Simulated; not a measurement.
# C2H5NOS: single points with varied inputs, part 2 of 2

Gaussian basis; the settings change from run to run.

## Step 7: BHLYP/def2-TZVPP

Options: density fitting with cc-pVTZ-jkfit.

File in.yaml:

```yaml
crystal:
  periodic: [false, false, false]
  atoms:
    - {symbol: C, position_ang: [0.346345, -0.340121, 1.652936]}
    - {symbol: S, position_ang: [-0.048665, -1.222047, 0.135616]}
    - {symbol: C, position_ang: [-0.216747, 0.063056, -1.050708]}
    - {symbol: N, position_ang: [-0.498235, -0.098348, -2.270230]}
    - {symbol: O, position_ang: [-0.015444, 1.291980, -0.550959]}
    - {symbol: H, position_ang: [0.458939, -1.111118, 2.416022]}
    - {symbol: H, position_ang: [1.279470, 0.210381, 1.553169]}
    - {symbol: H, position_ang: [-0.460249, 0.333619, 1.934437]}
    - {symbol: H, position_ang: [-0.625630, -1.073353, -2.518340]}
    - {symbol: H, position_ang: [-0.136683, 1.894749, -1.298943]}
basis:
  gaussian: {orbitals: def2-TZVPP, fitting: {mean_field: cc-pVTZ-jkfit}}
hamiltonian: {xc: {name: BHLYP}}
```

Run with:

```console
$ dft run in.yaml --threads 4 --pin off --events-out ev --progress --plain --max-ram 10444MiB
```

Standard output:

```text
Functional definition: BHLYP
  name "BHLYP"
  cite "Becke, J. Chem. Phys. 98, 1372 (1993) doi:10.1063/1.464304"
  cite "Becke, Phys. Rev. A 38, 3098 (1988) doi:10.1103/PhysRevA.38.3098"
  cite "Lee, Yang & Parr, Phys. Rev. B 37, 785 (1988) doi:10.1103/PhysRevB.37.785"
  parameter a = 0.5
  exchange = (1 - a)*b88_x + a*exact_x
  correlation = lyp_c
587 factors; integrals over basis functions are off by at most 1.3e0 eV
mean field evaluation 1: about -16519.8283 eV, gradient 6.2e1 eV
mean field evaluation 2: about -16518.5331 eV, gradient 6.6e1 eV
mean field evaluation 4: about -16527.0871 eV, gradient 3.9e0 eV
mean field evaluation 8: about -16527.1172 eV, gradient 1.1e-1 eV
mean field evaluation 16: about -16527.1172 eV, gradient 4.2e-5 eV
mean field -16527.11722441 eV, -607.3603555147 hartree, gradient 4.2e-5 eV, S^2 0.000000; 0 other end points of the search recorded, 0 dependent functions left out
reference -16527.11738855 eV, -607.3603615467 hartree; 24, 24 occupied and 212, 212 virtual orbitals, 587 factors
Total energy: -16527.11738855 eV, -607.3603615467 hartree
```

Wall time 1.7 s (4 threads of Arm Neoverse V2, shared host); peak memory 0.35 GiB.

## Step 8: RPBE/def2-SVP

Options: charge -1, multiplicity 2.

Edit in.yaml of step 7 so:

```diff
@@ -14,3 +14,6 @@
 basis:
-  gaussian: {orbitals: def2-TZVPP, fitting: {mean_field: cc-pVTZ-jkfit}}
-hamiltonian: {xc: {name: BHLYP}}
+  gaussian: {orbitals: def2-SVP}
+total_charge: -1
+magnetization: {spin_polarized: true, initial_magnetization: 1}
+hamiltonian: {xc: {name: RPBE}}
+output: {forces: true}
```

Same command.

Standard output (excerpt; [...] marks lines left out):

```text
Functional definition: RPBE
  name "RPBE"
  cite "Hammer, Hansen & Nørskov, Phys. Rev. B 59, 7413 (1999) doi:10.1103/PhysRevB.59.7413"
  cite "Perdew, Burke & Ernzerhof, Phys. Rev. Lett. 77, 3865 (1996) doi:10.1103/PhysRevLett.77.3865"
[...]
1126 factors; their error is unknown
[...]
mean field -16516.57034276 eV, -606.9727647629 hartree, gradient 1.3e-5 eV, S^2 0.751175; 7 other end points of the search recorded, 0 dependent functions left out
[...]
reference -16516.57037932 eV, -606.9727661064 hartree; 25, 24 occupied and 74, 75 virtual orbitals, 1126 factors
Total energy: -16516.57037932 eV, -606.9727661064 hartree
Atom 0 at     0.346345    -0.340121     1.652936 Å, force     0.179289     0.876325     0.552197 eV/Å
Atom 1 at    -0.048665    -1.222047     0.135616 Å, force    -0.471928    -3.964490    -0.969367 eV/Å
Atom 2 at    -0.216747     0.063056    -1.050708 Å, force     0.371884     0.679238     1.623889 eV/Å
Atom 3 at    -0.498235    -0.098348    -2.270230 Å, force    -0.475395     0.608587    -2.372621 eV/Å
Atom 4 at    -0.015444     1.291980    -0.550959 Å, force     0.315000    -0.398841     1.529387 eV/Å
Atom 5 at     0.458939    -1.111118     2.416022 Å, force     0.044634    -0.628941     0.401510 eV/Å
Atom 6 at     1.279470     0.210381     1.553169 Å, force     1.036276     0.734542     0.157674 eV/Å
Atom 7 at    -0.460249     0.333619     1.934437 Å, force    -0.772758     0.871163     0.557958 eV/Å
Atom 8 at    -0.625630    -1.073353    -2.518340 Å, force    -0.015837    -0.787643     0.189284 eV/Å
Atom 9 at    -0.136683     1.894749    -1.298943 Å, force    -0.211166     2.010060    -1.669911 eV/Å
Dipole moment:    -0.033116    -0.125995    -0.116928 e Å
```

It took 2.9 s on 4 threads of Arm Neoverse V2, shared host.

Largest force 4.108 eV/Å, ⟨S²⟩ 0.751.

## Step 9: B97/cc-pVDZ

This run has charge +1, multiplicity 2, restricted open-shell orbitals, coordinates scaled by 1.25, the search for lower states set to off.

File in.yaml:

```yaml
crystal:
  periodic: [false, false, false]
  atoms:
    - {symbol: C, position_ang: [0.432931, -0.425151, 2.066170]}
    - {symbol: S, position_ang: [-0.060831, -1.527558, 0.169519]}
    - {symbol: C, position_ang: [-0.270934, 0.078820, -1.313385]}
    - {symbol: N, position_ang: [-0.622794, -0.122934, -2.837787]}
    - {symbol: O, position_ang: [-0.019305, 1.614975, -0.688698]}
    - {symbol: H, position_ang: [0.573673, -1.388898, 3.020027]}
    - {symbol: H, position_ang: [1.599337, 0.262976, 1.941461]}
    - {symbol: H, position_ang: [-0.575311, 0.417024, 2.418047]}
    - {symbol: H, position_ang: [-0.782038, -1.341691, -3.147925]}
    - {symbol: H, position_ang: [-0.170854, 2.368436, -1.623678]}
basis:
  gaussian: {orbitals: cc-pVDZ}
total_charge: 1
magnetization: {spin_polarized: false, initial_magnetization: 1}
hamiltonian: {xc: {name: B97}}
scf: {lower_state_search: off}
```

Same command.

Standard output (excerpt; [...] marks lines left out):

```text
Functional definition: B97
  name "B97"
  cite "Becke, J. Chem. Phys. 107, 8554 (1997) doi:10.1063/1.475007"
[...]
      + integral(e_c_pw_opposite_spin*poly(b97_u_opposite, cos0, cos1, cos2))
[...]
948 factors; integrals over basis functions are off by at most 1.5e-3 eV
[...]
mean field -16506.85253333 eV, -606.6156418533 hartree, gradient 2.8e-6 eV, S^2 0.750000; 0 other end points of the search recorded, 0 dependent functions left out
reference -16506.85255650 eV, -606.6156427049 hartree; 24, 23 occupied and 75, 76 virtual orbitals, 948 factors
Total energy: -16506.85255650 eV, -606.6156427049 hartree
Checks for a lower state left out: stability, starts, cluster_reference, orbital_swaps, neighbouring_geometries, increment
```

It took 2.6 s on 4 threads of Arm Neoverse V2, shared host.

## Step 10: B3LYP5/x2c-TZVPPall

File in.yaml:

```yaml
crystal:
  periodic: [false, false, false]
  atoms:
    - {symbol: C, position_ang: [0.346345, -0.340121, 1.652936]}
    - {symbol: S, position_ang: [-0.048665, -1.222047, 0.135616]}
    - {symbol: C, position_ang: [-0.216747, 0.063056, -1.050708]}
    - {symbol: N, position_ang: [-0.498235, -0.098348, -2.270230]}
    - {symbol: O, position_ang: [-0.015444, 1.291980, -0.550959]}
    - {symbol: H, position_ang: [0.458939, -1.111118, 2.416022]}
    - {symbol: H, position_ang: [1.279470, 0.210381, 1.553169]}
    - {symbol: H, position_ang: [-0.460249, 0.333619, 1.934437]}
    - {symbol: H, position_ang: [-0.625630, -1.073353, -2.518340]}
    - {symbol: H, position_ang: [-0.136683, 1.894749, -1.298943]}
basis:
  gaussian: {orbitals: x2c-TZVPPall}
hamiltonian: {xc: {name: B3LYP5}}
output: {forces: true}
```

The command is unchanged.

Standard output (excerpt; [...] marks lines left out):

```text
Functional definition: B3LYP5
  name "B3LYP5"
  cite "Stephens, Devlin, Chabalowski & Frisch, J. Phys. Chem. 98, 11623 (1994) doi:10.1021/j100096a001"
  cite "Becke, Phys. Rev. A 38, 3098 (1988) doi:10.1103/PhysRevA.38.3098"
  cite "Lee, Yang & Parr, Phys. Rev. B 37, 785 (1988) doi:10.1103/PhysRevB.37.785"
  cite "Vosko, Wilk & Nusair, Can. J. Phys. 58, 1200 (1980) doi:10.1139/p80-159"
[...]
1265 factors; their error is unknown
[...]
mean field -16558.97406012 eV, -608.5310726338 hartree, gradient 1.7e-5 eV, S^2 0.000000; 0 other end points of the search recorded, 0 dependent functions left out
[...]
reference -16558.97430343 eV, -608.5310815751 hartree; 24, 24 occupied and 212, 212 virtual orbitals, 1265 factors
Total energy: -16558.97430343 eV, -608.5310815751 hartree
Relativity: scalar
Atom 0 at     0.346345    -0.340121     1.652936 Å, force     0.084609     0.143322     0.338775 eV/Å
Atom 1 at    -0.048665    -1.222047     0.135616 Å, force    -0.044880    -0.387583    -0.076064 eV/Å
Atom 2 at    -0.216747     0.063056    -1.050708 Å, force    -0.032276    -0.154932    -0.098474 eV/Å
Atom 3 at    -0.498235    -0.098348    -2.270230 Å, force    -0.051199    -0.049514    -0.213573 eV/Å
Atom 4 at    -0.015444     1.291980    -0.550959 Å, force     0.041801     0.365540     0.069922 eV/Å
Atom 5 at     0.458939    -1.111118     2.416022 Å, force    -0.000983     0.047614    -0.019672 eV/Å
Atom 6 at     1.279470     0.210381     1.553169 Å, force    -0.051001    -0.020855     0.033455 eV/Å
Atom 7 at    -0.460249     0.333619     1.934437 Å, force     0.057129    -0.028337     0.009764 eV/Å
Atom 8 at    -0.625630    -1.073353    -2.518340 Å, force    -0.010929    -0.002328    -0.049638 eV/Å
Atom 9 at    -0.136683     1.894749    -1.298943 Å, force     0.007729     0.087074     0.005505 eV/Å
Dipole moment:     0.084993     0.049317     0.373752 e Å
```

It took 3.2 s on 4 threads of Arm Neoverse V2, shared host; peak memory 0.62 GiB.

Largest force 0.398 eV/Å, dipole 1.86 D.

## Step 11: The runs in one table

```csv
level,charge,multiplicity,geometry,functions,energy (eV),time
RPBE/6-31++G**,0,1,relaxed,129,-16528.027,1.2 s
revPBE0/x2c-TZVPPall,0,3,scaled,236,-16553.875,25 s
wB97M-V/def2-mTZVP,0,1,relaxed,118,-16526.964,3.7 s
B2PLYP/6-31G*,0,3,scaled,89,-16504.930,17 s
revPBE0/6-31++G**,0,1,relaxed,129,-16523.809,1.7 s
BHLYP/def2-TZVPP,0,1,relaxed,236,-16527.117,1.7 s
RPBE/def2-SVP,-1,2,relaxed,99,-16516.570,2.9 s
B97/cc-pVDZ,1,2,scaled,99,-16506.853,2.6 s
B3LYP5/x2c-TZVPPall,0,1,relaxed,236,-16558.974,3.2 s
```

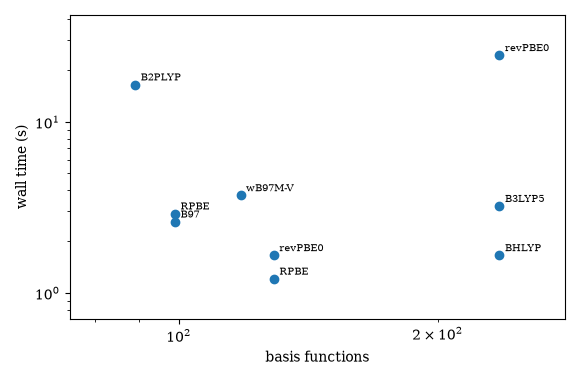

Wall time against the number of basis functions (shared host).

## Step 12: What came out

The summary covers parts 1 to 2.

| quantity | value |
| --- | --- |
| runs | 9 |
| quickest | RPBE/6-31++G**, 1.2 s |
| slowest | revPBE0/x2c-TZVPPall, 25 s |
| spread of total energies, same state and geometry | 35.2 eV |
| dipole, same state and geometry | 1.86 to 1.91 D |

What this shows: revPBE0/x2c-TZVPPall took 20 times as long as RPBE/6-31++G**. The jobs differ in tasks and options as well as level. Total energies at one charge and spin differ by 35 eV between levels, so only differences within one level mean anything. Some of these runs are scalar-relativistic and others not, which shifts the totals of all-electron atoms past neon by several eV an atom and more; core potentials, where a basis has them, take the core out of the total altogether. At the PBE0-D4/def2-TZVP geometry and in the same state, the sound runs without point charges leave forces up to 1.60 eV/Å (RPBE/6-31++G**). At that geometry and state the dipole changes by 3 % between the lowest and highest value.
